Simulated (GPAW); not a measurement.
## NaH: what the settings do to the optical spectrum

Aim: to see which settings the spectrum of NaH depends on, and what each costs.

Main program and level: GPAW 26.7.0; DFT, PBE, plane-wave PAW (GPAW data sets), scalar-relativistic, RPA, optical limit.

**1. Set-up**

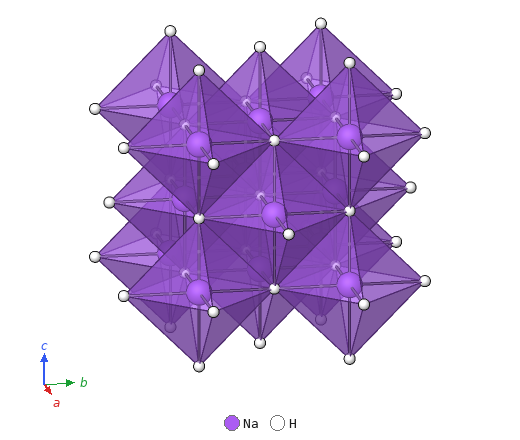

The cell as given, slightly off an axis (sodium purple, hydrogen white). This picture shows the conventional cell, with its axes. Some periodic images of atoms are drawn too.

**2. Ground state**

The self-consistent density comes first; it also tells whether there is a gap, which decides the occupations and the need for a Drude term.

This step: DFT, PBE, plane-wave PAW (GPAW data sets), scalar-relativistic, ground state (GPAW 26.7.0).

Contents of gs.py:

```python
from ase import Atoms
from ase.dft.bandgap import bandgap
from gpaw import GPAW, PW, FermiDirac

atoms = Atoms(['Na', 'H'],
              cell=[[0.000000000000, 2.440000000000, 2.440000000000],
                    [2.440000000000, 0.000000000000, 2.440000000000],
                    [2.440000000000, 2.440000000000, 0.000000000000]],
              scaled_positions=[[0.000000000000, 0.000000000000, 0.000000000000],
                                [0.500000000000, 0.500000000000, 0.500000000000]],
              pbc=[True, True, True])
atoms.calc = GPAW(mode=PW(500), xc='PBE', kpts={'size': (8, 8, 8), 'gamma': True},
                  occupations=FermiDirac(0.05), maxiter=150, txt='gs.txt')
print('energy (eV)', atoms.get_potential_energy())
print('Fermi level (eV)', atoms.calc.get_fermi_level())
print('valence electrons', atoms.calc.get_number_of_electrons())
print('gap (eV)', bandgap(atoms.calc, output=None)[0])
print('direct gap (eV)', bandgap(atoms.calc, direct=True, output=None)[0])
atoms.calc.write('gs.gpw')
```

On the command line:

```sh
OMP_NUM_THREADS=1 python gs.py
```

Numbers of over 12 decimals in the logs are rounded to 6 here.

The program printed:

```text
__  _  _
 | _ |_)|_||  |
 |__||  | ||/\| - 26.7.0

Versions:
  Python: 3.12.14
  ASE:    3.29.0
  Numpy:  2.5.5
  Scipy:  1.18.1
  Libxc:  7.0.0

Input parameters:
  mode=PW(ecut=500.0),
  kpts=MonkhorstPack(size=(8, 8, 8), gamma=True),
  maxiter=150,
  occupations=Occupations(name='fermi-dirac', width=0.05, fixmagmom=False),
  xc=XC(name='PBE')

Diagonalizing LCAO Hamiltonian
Converting LCAO to pw mode

[...]
|          6 |        14.975 |     0.000 |
|          7 |        14.975 |     0.000 |

Gap: 3.718 eV
Transition (v -> c):
  (s=0, k=16, n=3, [0.50, 0.25, -0.25]) -> (s=0, k=28, n=4, [0.50, 0.50, 0.50])
Direct/indirect transitions are different
Direct gap: 4.557 eV
Transition at: (s=0, k=28, n=3, [0.50, 0.50, 0.50])

--- standard output ---
energy (eV) -5.091423
Fermi level (eV) -0.014327
valence electrons 8.0
gap (eV) 3.717909
direct gap (eV) 4.556828
[key lines of the parts left out:]
Converged in 8 steps
Free energy:      -5.091423
dipole moment: (-4.555795, -4.555795, -4.555795)  # |e|*Ang
```

It took 4.8 s on 1 thread of Arm Neoverse V1, shared host; peak memory 0.12 GiB.

Numbers from this step:

```
energy                 : -5.091 eV
Fermi energy           : -0.01433 eV
gap on the k-mesh      : 3.718 eV
direct gap on the mesh : 4.557 eV
electrons              : 8
```

There is a gap, 3.72 eV on this mesh (points off the mesh can give less), so no carriers' term is needed.

**3. Bands for the response**

At the fixed density, many empty bands are solved on the mesh of the response, since the spectrum sums over them.

This step: DFT, PBE, plane-wave PAW (GPAW data sets), scalar-relativistic, bands at fixed density (GPAW 26.7.0).

Contents of nscf.py:

```python
from ase.dft.bandgap import bandgap
from gpaw import GPAW, FermiDirac

calc = GPAW('gs.gpw').fixed_density(kpts={'size': (12, 12, 12), 'gamma': True}, nbands=27, convergence={'bands': 21},
                                    occupations=FermiDirac(0.001), txt='nscf.txt')
print('gap (eV)', bandgap(calc, output=None)[0])
print('direct gap (eV)', bandgap(calc, direct=True, output=None)[0])
print('top band over the Fermi level (eV)', min(calc.get_eigenvalues(kpt=k)[20] for k in range(len(calc.get_ibz_k_points()))) - calc.get_fermi_level())
calc.write('full.gpw', mode='all')
```

On the command line:

```sh
OMP_NUM_THREADS=1 python nscf.py
```

The program printed:

```text
Diagonalizing LCAO Hamiltonian
Converting LCAO to pw mode
convergence criteria:
- Maximum integral of absolute [eigenst]ate change: 4e-08 eV^2 / valence electron
maximum number of iterations: 150

SCF iterations
|iter     |      energy | eigst |  dens |
|iter:   1||             | +3.48 |       |
|iter:   2||             | +1.61 |       |
|iter:   3||             | -1.10 |       |
|iter:   4||             | -2.93 |       |
|iter:   5||             | -4.85 |       |
|iter:   6||             | -6.48 |       |
|iter:   7||             | -7.28 |       |
|iter:   8||             | -7.88c|       |
SCF steps: 8
  __  _  _
 | _ |_)|_||  |
 |__||  | ||/\| - 26.7.0

Versions:
  Python: 3.12.14
  ASE:    3.29.0
  Numpy:  2.5.5
  Scipy:  1.18.1
  Libxc:  7.0.0

Input parameters:
  mode=PW(ecut=500.0),
  convergence={'bands': 21},
  gpts=array([18, 18, 18]),
  kpts=MonkhorstPack(size=(12, 12, 12), gamma=True),
  maxiter=150,
  nbands=27,
  occupations=Occupations(name='fermi-dirac', width=0.001, fixmagmom=False),
  parallel={},
  xc=XC(name='PBE')

--- standard output ---
gap (eV) 3.717909
direct gap (eV) 4.556828
top band over the Fermi level (eV) 33.800675
```

Run time: 23 s. Hardware: 1 thread; peak memory 0.16 GiB.

**4. Dielectric function, RPA**

Local fields let the induced charge screen the field inside the cell, which as a rule lowers ε, most along directions where the density is uneven.

This step: DFT, PBE, plane-wave PAW (GPAW data sets), scalar-relativistic, RPA, optical limit (GPAW 26.7.0).

Contents of df.py:

```python
from gpaw.response.df import DielectricFunction

df = DielectricFunction('full.gpw', frequencies={'type': 'nonlinear', 'domega0': 0.03, 'omega2': 8},
                        ecut=60,
                        eta=0.2,
                        nbands=21,
                        txt='df.txt')
for direction in ['x']:
    df.get_dielectric_function(xc='RPA', direction=direction, filename=f'df_{direction}.csv')
```

On the command line:

```sh
OMP_NUM_THREADS=1 python df.py
```

The program printed:

```text
Using integrator: PointIntegrator
NonLinearFrequencyDescriptor(from 0.000 to 65.973 eV, 499 points)
Nonperiodic BCs:  [False False False]
Using integrator: PointIntegrator
NonLinearFrequencyDescriptor(from 0.000 to 65.973 eV, 499 points)
Nonperiodic BCs:  [False False False]

Calculating chi0 body with:
    Ground state adapter containing:
    Number of spins: 1
    Number of kpoints: 1728
    Number of irreducible kpoints: 72
    Number of completely occupied states: 4
    Number of partially occupied states: 4

    Linear response parametrization:
    q_c: [0.0, 0.0, 0.0]
[...]
Calculating chi0 optical extensions with:
    Ground state adapter containing:
    Number of spins: 1
    Number of kpoints: 1728
    Number of irreducible kpoints: 72
    Number of completely occupied states: 4
    Number of partially occupied states: 4

    Linear response parametrization:
    Number of frequency points: 499
    Planewave cutoff: 60.0
    Number of bands: 21
    Number of planewaves: 27
    Broadening (eta): 0.2
Integrating chi0 head and wings.

Symmetries of q_c:
    Direct symmetries (Uq -> q): 48
    Indirect symmetries (TUq -> q): 0
In total 48 allowed symmetries.

72 groups of equivalent kpoints. 95.833333% reduction.

Integral kind: spectral function wings
```

It took 4.5 s on 1 thread; peak memory 0.18 GiB.

Read-outs, printed or worked out from the files:

```
electronic dielectric constant ε∞, mean over x, y and z (by symmetry where fewer were run) : 2.803
main peak of Im epsilon, first axis                                                        : 5.554 eV
centre of weight of the strongest loss peak in the window                                  : 10.63 eV
```

The Im ε, E ∥ x has structure finer than the step of the table below, so its rows give means over 2 eV, whole bins alone (the curve runs from 0 to 21.9 eV). Peaks (eV: height): 5.6: 7.02.

Values under the direct gap are tails of Lorentzian lines. Table of Im ε, E ∥ x by photon energy; means over each step:

```tsv
photon energy (eV)	Im ε, E ∥ x
2	0.0577
4	1.02
6	4.55
8	1.40
10	0.683
12	0.404
14	0.275
16	0.167
18	0.0968
20	0.0806
```

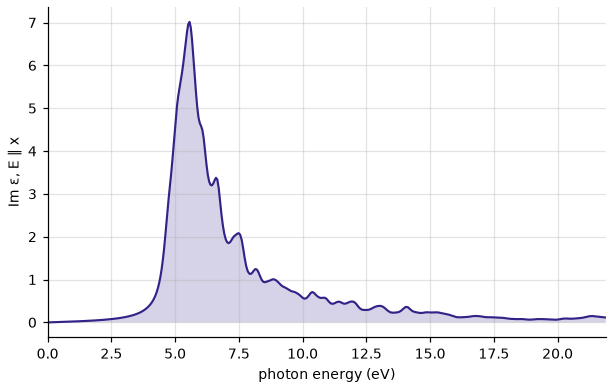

Im ε, E ∥ x, plotted against photon energy.

**5. ALDA kernel**

The adiabatic LDA kernel adds short-range exchange and correlation to the response; in crystals it binds no excitons.

This step: DFT, PBE, plane-wave PAW (GPAW data sets), scalar-relativistic, linear-response TDDFT with the ALDA kernel, optical limit (GPAW 26.7.0).

df.py, as its differences from that of step 4:

```diff
@@ -8,2 +8,2 @@
 for direction in ['x']:
-    df.get_dielectric_function(xc='RPA', direction=direction, filename=f'df_{direction}.csv')
+    df.get_dielectric_function(xc='ALDA', direction=direction, filename=f'df_{direction}.csv')
```

On the command line:

```sh
OMP_NUM_THREADS=1 python df.py
```

The program printed:

```text
Using integrator: PointIntegrator
NonLinearFrequencyDescriptor(from 0.000 to 65.973 eV, 499 points)
Nonperiodic BCs:  [False False False]
Using integrator: PointIntegrator
NonLinearFrequencyDescriptor(from 0.000 to 65.973 eV, 499 points)
Nonperiodic BCs:  [False False False]

Calculating chi0 body with:
    Ground state adapter containing:
    Number of spins: 1
    Number of kpoints: 1728
    Number of irreducible kpoints: 72
    Number of completely occupied states: 4
    Number of partially occupied states: 4

    Linear response parametrization:
    q_c: [0.0, 0.0, 0.0]
[...]
Calculating chi0 optical extensions with:
    Ground state adapter containing:
    Number of spins: 1
    Number of kpoints: 1728
    Number of irreducible kpoints: 72
    Number of completely occupied states: 4
    Number of partially occupied states: 4

    Linear response parametrization:
    Number of frequency points: 499
    Planewave cutoff: 60.0
    Number of bands: 21
    Number of planewaves: 27
    Broadening (eta): 0.2
Integrating chi0 head and wings.

Symmetries of q_c:
    Direct symmetries (Uq -> q): 48
    Indirect symmetries (TUq -> q): 0
In total 48 allowed symmetries.

72 groups of equivalent kpoints. 95.833333% reduction.

Integral kind: spectral function wings
```

It took 5.1 s on 1 thread; peak memory 0.32 GiB.

Numbers from this step:

```
electronic dielectric constant ε∞, mean over x, y and z (by symmetry where fewer were run) : 3.031
main peak of Im epsilon, first axis                                                        : 5.466 eV
centre of weight of the strongest loss peak in the window                                  : 10.79 eV
```

The Im ε has structure finer than the step of the table below, so its rows give means over 2 eV, whole bins alone (the curve runs from 0 to 21.9 eV). Peaks (eV: height): base run 5.6: 7.02; ALDA kernel 5.5: 8.41.

The runs together. Table of Im ε by photon energy; means over each step:

```tsv
photon energy (eV)	base run	ALDA kernel
2	0.0577	0.0706
4	1.02	1.41
6	4.55	5.12
8	1.40	1.35
10	0.683	0.651
12	0.404	0.374
14	0.275	0.236
16	0.167	0.131
18	0.0968	0.0772
20	0.0806	0.0782
```

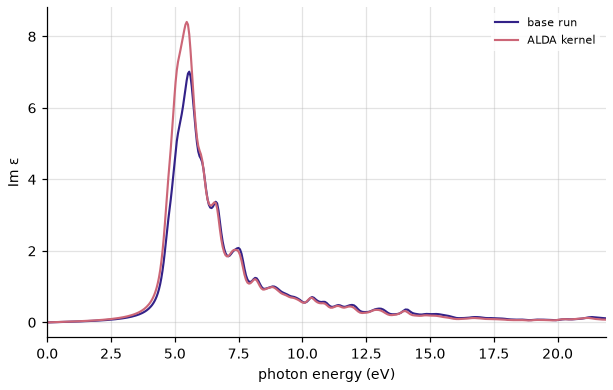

Im ε, plotted against photon energy.

ε∞ goes from 2.80 to 3.03, the main peak goes from 5.55 to 5.47 eV and the centre of weight of the strongest loss peak goes from 10.6 to 10.8 eV, at about the same cost with the bands' step included (this step alone took 5.1 s, against 4.5 s).

**6. Outcome**

```json
{
 "electronic dielectric constant ε∞, mean over x, y and z (by symmetry where fewer were run) (RPA)": "2.80",
 "main peak of Im epsilon, first axis": "5.55 eV",
 "centre of weight of the strongest loss peak in the window, first axis": "10.6 eV"
}
```

In words: ε∞ moves in “ALDA kernel” (+8 %). On the mesh the gap is 3.72 eV and the least direct gap 4.56 eV, so on this mesh the band edges lie at different points. In the base spectrum excitons and phonon-assisted transitions are missing; PBE gaps are as a rule too small, which pulls the onset down and ε∞ up. The sum runs over mesh points, so small or evenly spaced maxima can still be ripples of the mesh.

[Machine, clock and banner lines and Python warnings are left out of the logs.]

[Logs are printed without paths, hosts, clocks, repeated set-up lines and the standing remarks that a program may print on its own settings, such as how far it seeks lower states.]

[Hosts, paths, dates, database ids (printed as entryN), source tags and the programs' standing remarks are cut or masked in the printed files.]
